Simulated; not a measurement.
# Al_N (0) in a 72-atom cell of AlN (P6_3mc), part 2 of 2

How does the lattice of AlN (P6_3mc) respond to Al_N at charge 0, and which states lie at the filling edge? The model is a cell of 72 host atoms with 1 N taken out and 1 Al put in.

Plane-wave PAW DFT, r2SCAN; relaxation and single points of a defect supercell.

So far: Starting point; Geometry, r2SCAN.

## Step 2: Geometry, r2SCAN (continued)

Level of this step: plane-wave PAW DFT, r2SCAN; relaxation of all atoms of a defect supercell; PAW set soft_1.

The steps of the relaxation (22 of 35):

```tsv
step	energy less that of the first step (eV)	largest force component (eV/Å)
1	0.0000	12.0801
3	-10.6190	1.1282
4	-11.0261	0.7059
6	-11.3004	0.2590
7	-11.3440	0.1421
9	-11.3551	0.0490
11	-11.3619	0.1660
12	-11.3412	0.3261
14	-11.3501	0.3256
16	-11.3786	0.2066
17	-11.3815	0.1064
19	-11.3841	0.0312
20	-11.3851	0.0242
22	-11.4038	0.2252
24	-11.4240	0.3162
25	-11.4557	0.1444
27	-11.4981	0.1939
29	-11.5293	0.0812
30	-11.5286	0.1671
32	-11.5096	0.3028
33	-11.5355	0.0412
35	-11.5359	0.0133
```

Relaxation steps 12, 14, 16, 28, 30, 32, 34 were tried and not accepted.

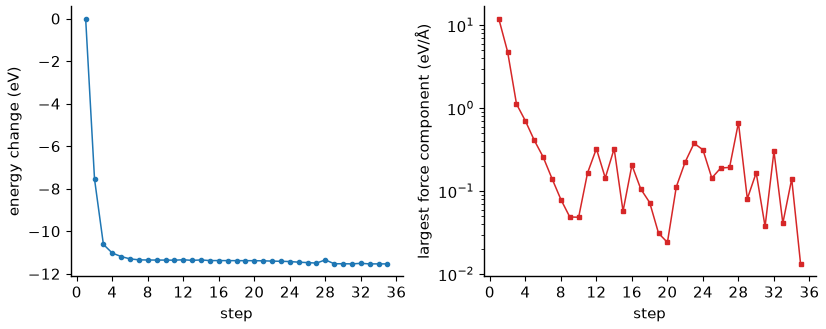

Energy and largest force along the relaxation.

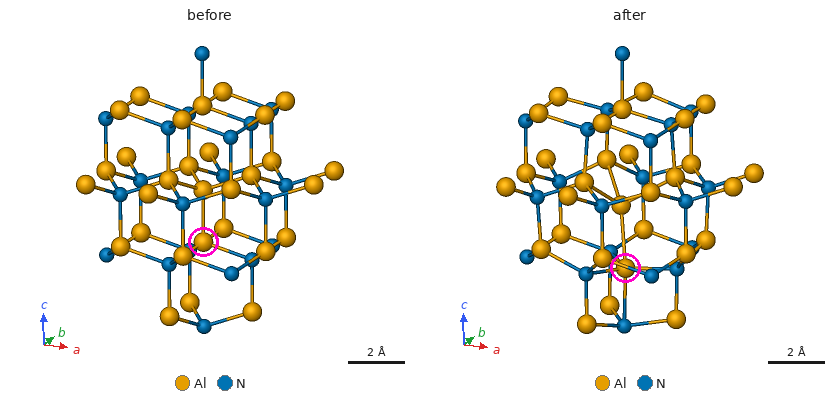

Before and after: the atoms that start within 5 Å of the centre. Al33, which moves most, is ringed if it is among them.

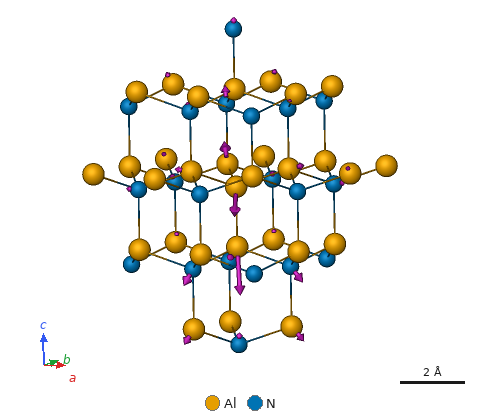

Displacements in the relaxation from the typed sites near the centre, exaggerated, the mean shift taken out; the longest in the cell stands for 0.85 Å.

The atoms that moved most (Å, from the sites as typed, ahead of the random displacement, the mean shift of all atoms taken out):

```tsv
atom	dx	dy	dz	length
Al33	0.228	-0.133	-0.810	0.852
Al35	-0.232	0.139	-0.491	0.560
Al34	-0.235	0.133	0.303	0.406
N28	0.034	-0.197	-0.223	0.299
N60	0.187	0.068	-0.223	0.298
N40	-0.072	0.040	0.240	0.254
Al62	0.136	0.068	-0.165	0.224
Al30	0.009	-0.152	-0.165	0.224
```

The largest force component ends at 0.0133 eV/Å, within the tolerance of 0.02 eV/Å. The energy fell by 11.54 eV, counted from the randomly displaced start.

Neighbours of Al35 at the end:

```tsv
atom	distance (Å)
Al34	2.264
Al33	2.283
Al58	2.329
Al26	2.331
N36	2.384
N43	2.998
N11	3.005
N60	3.083
N28	3.089
```

## Step 3: Single point on the relaxed structure

The relaxed structure is kept and the sampling changed to a 2×2×2 shifted mesh. This run also reports how far each state near the gap is spread.

The sampling is now a 2×2×2 shifted mesh.

File q0.point/input.yaml:

```yaml
crystal:
  checkpoint: "../q0.relax_smeared.run"
  host: checkpoint
basis:
  ecutwfc: 500
  xc_grid: 2
hamiltonian:
  xc: r2scan
  pseudopotentials: { kind: paw, paw: { folder: soft_1 } }
kpoints:
  mp_grid: { grid: [2, 2, 2], shift: [0.5, 0.5, 0.5] }
scf:
  occupations: { method: fermi_dirac, width: 0.01 }
  max_iter: 80
output:
  forces: true
  eigenvalues: true
  charged_corrections:
    epsilon: [4.49, 4.49, 4.72]
    static_epsilon: [8.15, 8.15, 9.65]
    defect_position: [0.555556, 0.444444, 0.440398]
  eigenstates: { localisation: true }
  populations: true
  band_densities: [{ bands: [v1, v1] }, { bands: [c1, c1] }]
  write_density: true
  write_potential: true
  volumetric_format: npy
  elf: true
checkpoint:
  read: "../q0.relax_smeared.run"
  write: "../q0.point.run"
  compress: false
  write_wavefunctions: false
  write_every: 100000
```

On the command line:

```bash
$ dft run input.yaml --threads 4 --pin off --max-ram 7536MiB --backend cpu --events-out ev --progress --plain --runs-dir out
```

Numbers of over 12 decimals in the logs are rounded to 6 here.

The program printed:

```text
[...]
crystal.checkpoint: the structure is that of <dir>, a `relax` run, at its step 35: its result, under r2scan at a charge of 0 e; 72 atoms read, 0 with a starting moment; crystal.structure_sha256 for this input is
[...]
Crystal: 72 atoms, lattice volume = 748.907 Å³
Basis set: ecut = 500 eV, 18913 PW (Γ), exchange–correlation on 144×144×150 points (8 copies of the dense FFT grid, shifted against one another)
Bands: 215, of which v1, the nominal top of the filled ones, is band 143 counted from 1 (142 counted from 0)
Symmetry: 1 space group operations
[...]
k-points: 4 of 8 (time reversal used)
[...]
Stability of the state it starts from, as read at its close in the unpolarized treatment: not read negative (Ritz values of 1 − χ₀K, real part plus size of imaginary part, from 1.0 to 1.8, by its mixing steps under no symmetry)
[...]
SCF iter   7: F=-33568.211473 eV  HF=-33568.211474 eV  |F-HF|=7.29e-9  |Δ(HF+E_count)|=   1.38e-8  Δρ=1.54e-6  dr2=1.83e-8  dr2_τ=2.40e-9  ethr=3.50e-11  ⟨swp⟩=11.8  Hψ=4686  notcnv=0
SCF 1 converged in 7 iterations: F = -33568.211473 eV  dr2 = 1.83e-8
[...]
SCF converged after 7 iterations
Free energy (F): -33568.211473 eV
[...]
Internal energy: -33568.211473 eV  (E = F + TS)
E sigma→0 (E₀):  -33568.211473 eV
Fermi energy:    10.605258 eV
[...]
--- Forces (eV/Å), atoms counted from 1 ---
  atom   1  Al     0.01099249    -0.03543233    -0.04347051
  atom   2  Al    -0.05640453     0.03585968    -0.02141291
  [... 23 atoms left out ...]
  atom  26  Al    -0.07036718    -0.00677172    -0.04052508
  atom  27  N      0.05427551    -0.01069708     0.01347597
  [... 4 atoms left out ...]
  atom  32  N     -0.02885781     0.03361293     0.04228116
  atom  33  Al     0.00915896    -0.00304903     0.00265084
  atom  34  Al    -0.00782982     0.01212043    -0.04844329
  atom  35  Al    -0.00281924    -0.00771744     0.00611964
  atom  36  N     -0.01734015     0.01288124     0.00651857
  atom  37  Al     0.03963252    -0.02800110    -0.02872608
  [... 20 atoms left out ...]
  atom  58  Al    -0.02720359     0.06649219    -0.04192008
  atom  59  N      0.02624497    -0.02625940     0.03082988
  [... 13 atoms left out ...]
  max |Σ_I F_I| component: 1.75e-3 eV/Å
--- Band table (eV) ---
[...]
[... further k-points left out ...]
--- Löwdin populations: 72 sites ---
  site symbol       q [e]
     0     Al      1.8456
     1     Al      1.8463
  [... 23 atoms left out ...]
    25     Al      2.1230
    26      N      6.0566
  [... 4 atoms left out ...]
    31      N      6.0491
    32     Al      2.0160
    33     Al      2.1005
    34     Al      3.3903
    35      N      5.9886
    36     Al      1.8557
  [... 20 atoms left out ...]
    57     Al      2.1247
    58      N      6.0566
  [... 13 atoms left out ...]
  spilling = 0.008633 (of n_electrons = 286.000000)
--- Band densities, each state counted as filled ---
  window                                       electrons  max residual (eV)  cut levels
  bands: [v1, v1]                               2.000000             3.0e-9           0
  bands: [c1, c1]                               2.000000             1.4e-4           0
```

Elapsed: 77 s, on 4 threads of Arm Neoverse V1, shared host; peak memory 3.9 GiB.

In the SCF lines HF is the Harris–Foulkes energy and dr2 the Hartree energy of the density residual, in eV; the loop may stop once dr2 is under the threshold and the program's other checks hold. Hψ counts applications of the Hamiltonian.

Under r2SCAN at a 2×2×2 shifted mesh the largest force component on this structure is 0.13 eV/Å, so it isn't at rest in these settings.

From eigenstates.tsv, first k-point; energies on the run's zero. The participation number counts the atoms that a state is spread over, of 72; bands count from 0.

```tsv
spin	band	energy (eV)	occupation	participation	largest share on	share
both	137	6.559	2.00	34.3	N60	0.08
both	138	6.630	2.00	36.6	N56	0.05
both	139	6.734	2.00	39.7	N51	0.05
both	140	6.966	2.00	13.7	Al35	0.21
both	141	9.856	2.00	7.8	Al35	0.30
both	142	9.915	2.00	7.1	Al35	0.31
both	143	10.943	0.00	9.2	Al35	0.27
both	144	12.713	0.00	50.8	Al34	0.07
both	145	12.810	0.00	58.7	Al35	0.04
both	146	13.028	0.00	57.0	Al34	0.05
both	147	13.067	0.00	59.9	Al37	0.04
```

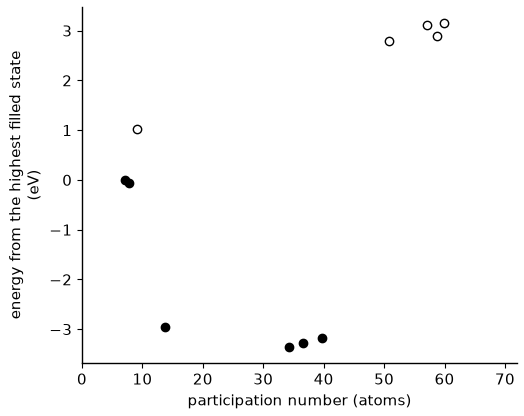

States next to the filling edge at the first k-point: energy against spread. Filled marks are occupied, open marks empty.

Under r2SCAN at the first k-point of a 2×2×2 shifted mesh, the highest filled state is spread over 7 of 72 atoms, and the lowest empty one, 1.03 eV above it, is spread over 9 of 72 atoms.

Löwdin populations of the atoms near the centre, and their excess over far atoms of the same element, which can also hold differences between inequivalent host sites (the log counts sites from 0):

```tsv
atom	distance from the centre (Å)	electrons	excess
Al35	0.57	3.390	1.528
Al26	2.00	2.123	0.261
Al58	2.01	2.125	0.263
Al34	2.25	2.100	0.238
Al33	2.73	2.016	0.154
N36	2.95	5.989	-0.081
Al37	3.05	1.856	-0.006
N27	3.09	6.057	-0.013
```

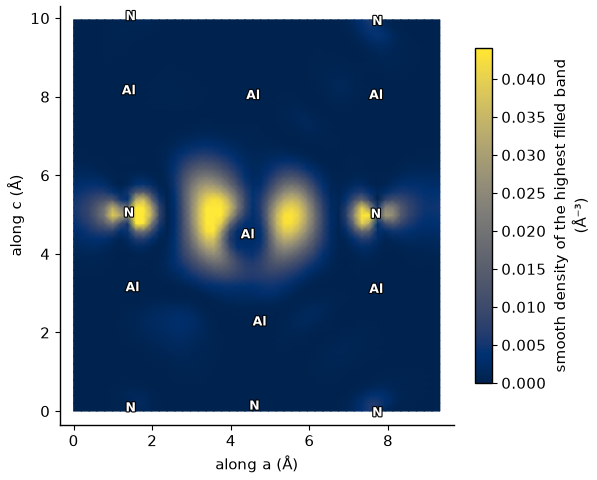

Smooth density of the highest filled band in the ac plane at fractional y = 0.444, through the centre, with atoms of Al and N within 0.45 Å of it.

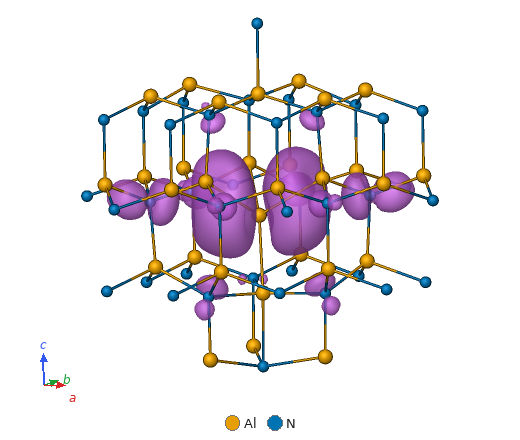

Surface of smooth density of the highest filled band = 0.018 Å⁻³, which holds about 70 % of the integral of its size. Atoms within 5.5 Å of the centre are drawn.

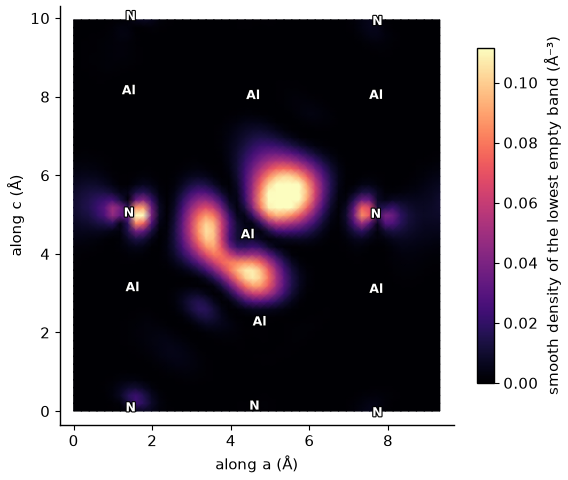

Smooth density of the lowest empty band in the ac plane at fractional y = 0.444, through the centre, with atoms of Al and N within 0.45 Å of it.

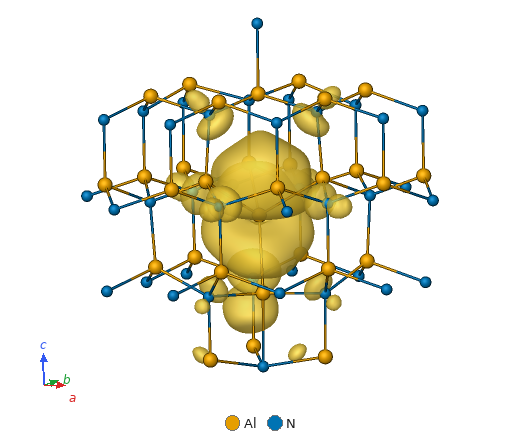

Surface of smooth density of the lowest empty band = 0.014 Å⁻³, which holds about 70 % of the integral of its size. Atoms within 5.5 Å of the centre are drawn.

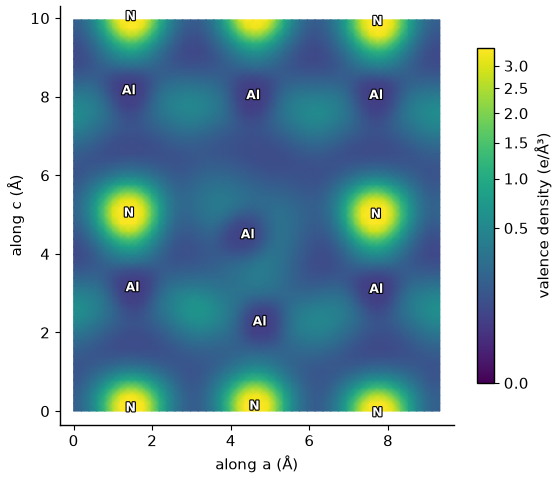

Valence density in the ac plane at fractional y = 0.444, through the centre, with atoms of Al and N within 0.45 Å of it. It is the smooth field of the valence electrons, not physical close to the nuclei. The colour scale is stretched toward low values.

From the caveats of place-levels on the r2SCAN run of this state at a 2×2×2 shifted mesh, each cut to its opening words:

- charge 0: its displacements don't fall off away from the defect: farther atoms stand 0.063 Å off the host's places

## Step 4: Results

```
charge                                                                 : 0
total moment                                                           : none, the run has no spin polarisation
energy over the lowest state of this charge, uncorrected               : 0.49 eV
energy gained in the first finished relaxation of this state as set up : 11.54 eV, from the randomly displaced start
largest displacement from the ideal sites                              : 0.85 Å
neighbours of Al35                                                     : Al 2.26, Al 2.28, Al 2.33, Al 2.33, N 2.38, N 3.00, N 3.01 Å
move of Al35 off its site                                              : 0.56 Å
highest filled state at the first k-point                              : spread over 7 of 72 atoms
lowest empty state at the first k-point                                : 1.03 eV above it, spread over 9 of 72 atoms
```

In words: At charge 0 the cell relaxes by 11.54 eV from its start (a figure that depends in part on that start) in its first finished relaxation; after the last one (r2SCAN) atoms stand up to 0.85 Å from the ideal sites; at the first k-point the highest filled state is spread over 7 of 72 atoms and the lowest empty one lies 1.03 eV above it. place-levels (r2SCAN) holds charge 0 at 2 μB (lowest) and 0 μB (0.49 eV over the lowest), and puts (+1/0) at 2.82 eV and (0/−1) at 3.64 eV above the valence top, with a gap of 4.88 eV. Another run of this charge, with another spin or start, lies 0.49 eV lower under r2SCAN at a 2×2×2 shifted mesh, so this is not the ground state. The energy fell by 11.536 eV from the randomly displaced start; against the sites as typed, Al33 ends farthest off, by 0.85 Å, once the mean shift is taken out. Fixed occupations did not converge here, and a width of 0.01 eV did. What this leaves open: r2SCAN makes the gap too small and tends to spread out bound carriers; force components of up to 0.13 eV/Å remain in a run at the final settings.

[Logs are printed without paths, hosts, clocks, repeated set-up lines and the standing remarks that a program may print on its own settings, such as how far it seeks lower states.]

[Hosts, paths, dates, database ids (printed as entryN), source tags and the programs' standing remarks are cut or masked in the printed files.]

[A defect's name tells the site on which it was built; relaxed atoms can leave that site.]

[For some hosts the program warned that the k-mesh of the response run may be too coarse for force constants and the static dielectric constant; such warnings are not shown here.]
